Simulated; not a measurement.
## C$_{8}$H (charge +1): single-point calculation

C$_{8}$H (defect cell, 9 atoms in the cell, total charge +1), computed with DFT LDA+D3(BJ), scalar-relativistic, plane waves, PAW, PAW set soft_1, no spin polarisation.

The structure derives from an entry of the Crystallography Open Database. Figures and captions count atoms from 1; the log counts them from 0 in places.

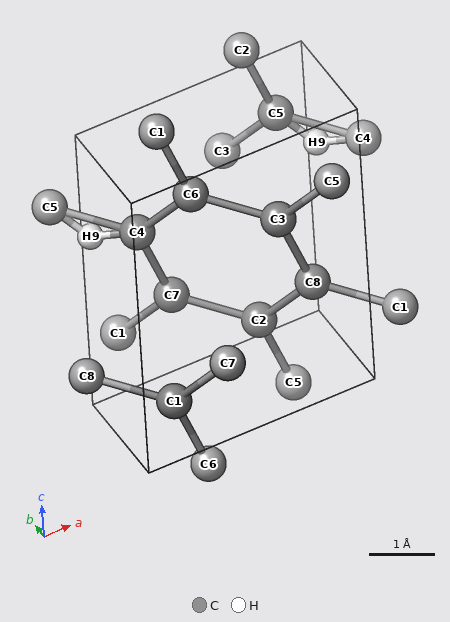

Figure 1. The structure (ball-and-stick view of the cell of the calculation, seen slightly off an axis; neighbours outside the cell are drawn fainter; atoms are numbered from 1 in the order of the input). Near neighbours in the crystal (not all of them lie inside the picture): C has 3 C at 1.41 Å; C has 3 C at 1.41 Å and 1 H at 0.82 Å; H has 2 C at 0.82 Å.

### Input
```yaml
crystal:
  lattice:
    - [-2.4450664471, -1.4116597714, 3.0812418551]
    - [2.4450664471, -1.4116597714, 3.0812418551]
    - [0.0, 2.8233195428, 3.0812418551]
  atoms:
    - { symbol: C, position: [0.1665065025, 0.1665065025, 0.1665065025] }
    - { symbol: C, position: [0.6665065025, 0.6665065025, 0.1665065025] }
    - { symbol: C, position: [0.6665065025, 0.1665065025, 0.6665065025] }
    - { symbol: C, position: [0.1665065025, 0.6665065025, 0.6665065025] }
    - { symbol: C, position: [0.8334934975, 0.8334934975, 0.8334934975] }
    - { symbol: C, position: [0.3334934975, 0.3334934975, 0.8334934975] }
    - { symbol: C, position: [0.3334934975, 0.8334934975, 0.3334934975] }
    - { symbol: C, position: [0.8334934975, 0.3334934975, 0.3334934975] }
    - { symbol: H, position: [1.0001601642, 0.8334934975, 0.6668268309] }
total_charge: 1
basis:
  ecutwfc: 420
kpoints:
  mp_grid: { grid: [6, 6, 6] }
hamiltonian:
  xc: lda
  pseudopotentials: { kind: paw, paw: { folder: soft_1 } }
  dispersion: d3bj
scf:
  occupations: { method: gaussian, width: 0.05 }
output:
  forces: true
  stress: true
  eigenvalues: true
  write_density: true
  write_potential: true
  elf: true
  volumetric_format: npy
```

Launched with:
```bash
dft run input.yaml --threads 4 --pin off --max-ram 8192MiB --backend cpu --events-out ev --progress --plain --runs-dir out
```

### What the program printed
```
Warning: [file] the record states the generating functional pbe (its physics header spells it `PBE`), which answers neither for hamiltonian.xc's functional nor for the lda family's — results may be inconsistent (PPs are generated against a specific XC)
Warning: [file] the record states the generating functional pbe (its physics header spells it `PBE`), which answers neither for hamiltonian.xc's functional nor for the lda family's — results may be inconsistent (PPs are generated against a specific XC)
Warning: the engine holds no damping parameters fitted to this dispersion correction and functional, so the run takes those fitted to pbe (hamiltonian.dispersion, under Limitations)
Engine: dft, aarch64-unknown-linux-gnu
Pseudopotentials: kind: paw
Pseudopotential: C, paw, valence charge 4, recommended cutoff 420 eV (normal), [file]
Pseudopotential: H, paw, valence charge 1, recommended cutoff 420 eV (normal), [file]
Functional definition: SPW92
  exchange = slater_x
  correlation = pw_c
Crystal: 9 atoms, lattice volume = 63.811 Å³
Basis set: ecut = 420 eV, 1241 PW (Γ)
Bands: 25, of which v1, the nominal top of the filled ones, is band 16 counted from 1 (15 counted from 0)
Symmetry: 1 space group operations
Space group: P1 (ITA 1), of the structure as read, at distance tolerance 4.0e-5 Å
k-points: 112 of 216 (time reversal used)
Non-local potential: C, projectors of the file, l = 0: 2, l = 1: 2, l = 2: 1
Non-local potential: H, projectors of the file, l = 0: 2, l = 1: 1
PAW form: soft (Blöchl's): semilocal exchange-correlation on the pseudo side does not see the compensation charge
PAW frozen core: C, regenerated for the run's functional, and the local potential with it (the file was generated under x = pbe(κ = 0.804, μ = 0.2195149727645171), c = pbe(β = 0.06672455060314922))
PAW one-centre angular grid: C, 110 points (default); XC on 64 Gauss nodes
PAW one-centre angular grid: H, 110 points (default); XC on 64 Gauss nodes
Initial density: superposition of atomic densities (chi_scale 0.1, normalization cell, long waves kept (reshape's long-wave potential 0.03 eV rms))
Initial wavefunctions: pseudopotential atomic-orbital guess
Functional: x = slater, c = lda
SCF iter   1: F=—  HF=-1966.136138 eV  |F-HF|=—  |Δ(HF+E_count)|=         —  Δρ=1.69e-1  dr2=1.55e1  ethr=3.10e-3  ⟨swp⟩=6.0  Hψ=13953  notcnv=0  defer=14
preconditioner: auto → none  [insulator: Δε(μ)=0.640 eV  Ē_g=17.238 eV  σ=0.050 eV  W_gap=1.00  n_scr=14 (ndim 8)  ℏωp=26.3 eV  f_vac=0.000  D(μ)=0.00/eV (n_scr^D=0)  ε∞_Penn≈3.3]
SCF iter   2: F=—  HF=-1959.636874 eV  |F-HF|=—  |Δ(HF+E_count)|=    6.50e0  Δρ=6.38e-2  dr2=1.85e0  ethr=3.10e-3  ⟨swp⟩=3.0  Hψ=6711  notcnv=0  defer=397
SCF iter   3: F=—  HF=-1958.842651 eV  |F-HF|=—  |Δ(HF+E_count)|=   7.94e-1  Δρ=7.54e-3  dr2=1.31e-2  ethr=3.10e-3  ⟨swp⟩=2.4  Hψ=6226  notcnv=0  defer=398
SCF iter   4: F=—  HF=-1958.839816 eV  |F-HF|=—  |Δ(HF+E_count)|=   2.84e-3  Δρ=8.93e-4  dr2=5.59e-4  ethr=4.10e-5  ⟨swp⟩=2.2  Hψ=4785  notcnv=0  defer=398
SCF iter   5: F=—  HF=-1958.839581 eV  |F-HF|=—  |Δ(HF+E_count)|=   2.35e-4  Δρ=1.36e-4  dr2=1.12e-5  ethr=1.75e-6  ⟨swp⟩=2.1  Hψ=4001  notcnv=0  defer=398
SCF iter   6: F=—  HF=-1958.839577 eV  |F-HF|=—  |Δ(HF+E_count)|=   3.75e-6  Δρ=3.52e-5  dr2=5.05e-7  ethr=3.50e-8  ⟨swp⟩=2.0  Hψ=4538  notcnv=0  defer=398
SCF iter   7: F=-1958.839577 eV  HF=-1958.839577 eV  |F-HF|=1.25e-8  |Δ(HF+E_count)|=   1.68e-7  Δρ=6.53e-6  dr2=1.98e-8  ethr=3.13e-10  ⟨swp⟩=17.3  Hψ=24553  notcnv=0
SCF 1 converged in 7 iterations: F = -1958.839577 eV  dr2 = 1.98e-8
  greatest PAW one-centre occupation: 0.688 electrons in one spin orbital (limit 2), on the C atom at site 4 (counted from 0), in its partial waves of l = 0
```

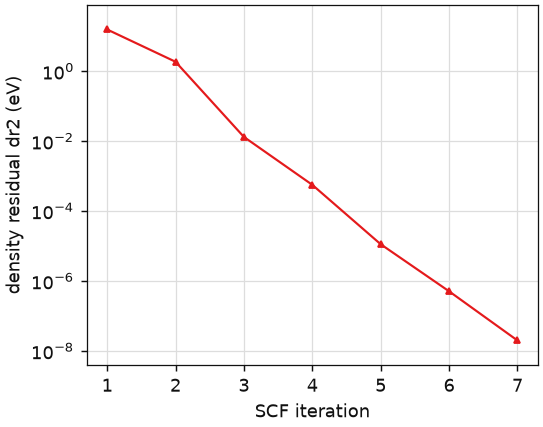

Figure 2. Convergence of the self-consistent field: density residual dr2 against the SCF iteration. The residual falls at every step.

```
SCF converged after 7 iterations
Free energy (F): -1958.839577 eV
Harris-Foulkes:  -1958.839577 eV  (|F-HF|=1.25e-8)
Internal energy: -1958.839577 eV  (E = F + TS)
E sigma→0 (E₀):  -1958.839577 eV
Fermi energy:    7.843491 eV
--- Per-component energies (eV) ---
  E_band       = -62.289127
  E_kinetic    = 726.322098
  E_local      = -1085.702288  (includes V_loc(G=0)·N_el)
  E_nonlocal   = 198.675590
  E_hartree    = 317.415032
  E_xc         = -375.028504
  E_vxc        = -463.980923  (∫ρ·V_xc dr)
  E_paw        = -743.480888  (= ΣΔE_a)
  E_vpaw       = -72.433056  (= ΣTr[D̂ρ^β])
  E_aug_tail   = -0.001962  (compensation charges beyond the density's cutoff)
  E_ewald      = -996.131492
  E_disp       = -1.409823  (pairwise vdW)
  E_core_change = 0.502660  (= ΣΔE_core)
  E_smearing   = -0.000000  (= −TS)
  E_closure    = 0.000000  (closes the sum)
  E_deformation_potential = 15.823565  (in the stress; not in F)
  Σ components = -1958.839577   (vs F -1958.839577, Δ=0.00e0)
--- Forces (eV/Å), atoms counted from 1 ---
  atom   1  C      0.08171490    -0.14087630     0.00596088
  atom   2  C     -0.88513357     0.61794614    -0.01702422
  atom   3  C      1.40225470    -0.52504629    -0.00801392
  atom   4  C    -24.41619349    -1.21915754    -0.09949688
  atom   5  C     13.26437068    20.53632529     0.00249618
  atom   6  C     -0.09259557     1.07538438     0.02160827
  atom   7  C     -0.24659497    -1.47689198     0.00386309
  atom   8  C      0.08132251    -0.14117201    -0.00568909
  atom   9  H     10.81088129   -18.72655720     0.09629350
  max |Σ_I F_I| component: 4.55e-5 eV/Å
--- Stress (GPa, compression-positive) ---
       70.778690      19.886896       0.131935
       19.886896      47.817027      -0.016536
        0.131935      -0.016536       6.052219
  P = ⅓ Tr σ = 41.5493 GPa (415.493 kbar)
--- Band table (eV; the first three rows and the last of 112) ---
  k-point 0: bands = ["-15.6351", "-9.9915", "-6.3656", "-5.9431", "-5.8520", "-5.3505", "-5.1269", "-0.3106", "1.0798", "1.1539", "1.4683", "4.3013", "4.5520", "4.6739", "4.9994", "5.2577", "8.9519", "9.1139", "9.2371", "12.7069", "13.6435", "14.4376", "15.1546", "16.1291", "16.2722"]
  k-point 1: bands = ["-15.6011", "-10.0226", "-7.0887", "-6.6321", "-5.6179", "-4.7160", "-3.7554", "-0.5229", "0.6496", "1.0723", "1.5278", "3.8504", "4.1075", "4.2089", "4.7463", "4.8915", "9.4135", "9.6906", "10.2244", "13.0073", "13.9560", "14.9153", "15.8969", "16.3076", "16.9282"]
  k-point 2: bands = ["-15.5304", "-10.0643", "-8.0303", "-7.0151", "-5.0346", "-3.6112", "-1.8917", "-1.1822", "-0.3636", "1.1930", "1.7059", "2.4130", "3.3189", "3.4656", "4.3290", "4.3954", "10.4462", "10.7180", "12.3219", "13.5708", "14.7519", "16.1905", "16.6897", "17.0820", "17.7854"]
  k-point 111: bands = ["-15.5095", "-9.6619", "-6.5680", "-6.1547", "-6.0176", "-5.5228", "-5.2886", "-1.2376", "-0.2919", "1.1850", "1.2607", "4.2873", "4.6370", "5.4634", "6.0845", "6.3626", "9.8921", "9.9752", "10.2005", "13.5325", "14.8723", "15.8162", "16.3679", "16.4046", "19.5041"]
```

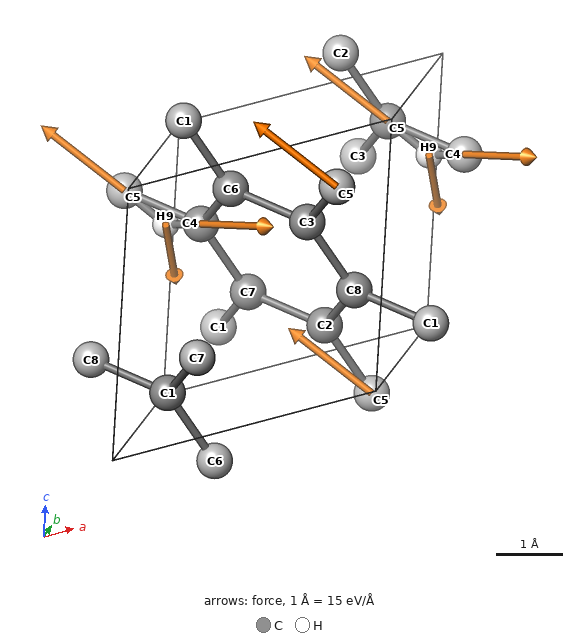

Figure 3. Forces on the atoms as orange arrows (ball-and-stick view of the cell of the calculation, seen slightly off an axis; neighbours outside the cell are drawn fainter; atoms are numbered from 1 in the order of the input); the smallest are left out. The largest act on C4, C5 (24.45 eV/Å); H9 (21.62 eV/Å). The geometry is not a stationary point of this energy.

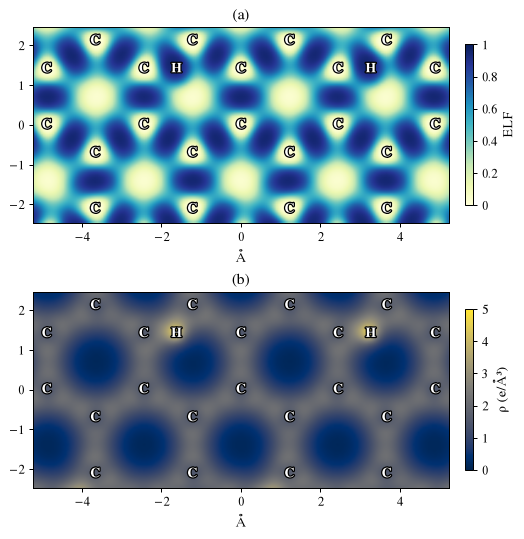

Figure 4. (a) ELF; (b) valence electron density on the (111) plane of the calculation cell. C–H (0.82 Å): ρ at the midpoint is about 2.7 e/Å³; the ELF climbs to about 0.95 towards the hydrogen, as it does in any bond to H. Away from the nuclei the density in this plane falls to 0.15 e/Å³ at its lowest. In a PAW calculation such maps are meaningful between the atoms, not at the nuclei.

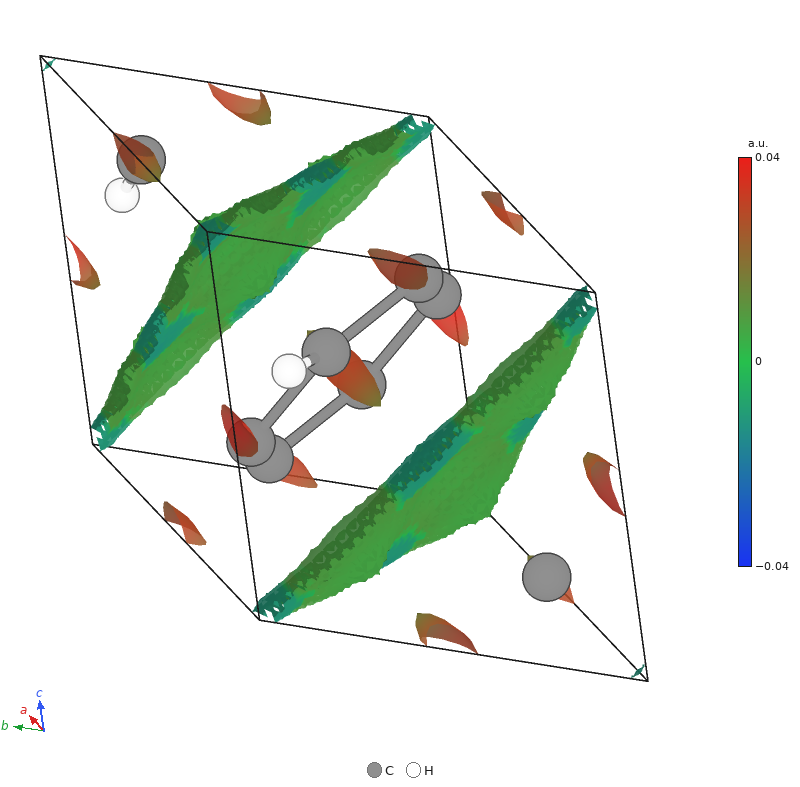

Figure 5. Non-covalent interaction (NCI) plot: the surface where the reduced density gradient is 0.5, for densities under 0.05 a.u., coloured by sign(λ₂)ρ; seen at an oblique angle. The outline is the calculation cell. Sheets between layers or molecules: weak, van der Waals-like contact (green) Between H and C on one side and C on the other: a weak, van der Waals-like contact (green)

### Results in brief

```json
{"quantity": "outcome", "value": "converged"}
{"quantity": "electrons treated", "value": "32"}
{"quantity": "free energy", "value": "−1958.8396 eV"}
{"quantity": "Fermi energy", "value": "7.843 eV"}
{"quantity": "gap on the k-point mesh", "value": "0.81 eV"}
{"quantity": "pressure", "value": "41.55 GPa"}
{"quantity": "largest force (length of the vector)", "value": "24.448 eV/Å"}
{"quantity": "hardware", "value": "4 threads of Arm Neoverse N1, 98 GiB of memory available, shared host"}
{"quantity": "wall time", "value": "13 s (CPU time 49 s)"}
{"quantity": "peak memory", "value": "0.41 GiB"}
```

### Remarks

Notes on the run: the PAW datasets were made with another functional; the dispersion correction has no parameters fitted for this combination and takes those fitted for PBE.
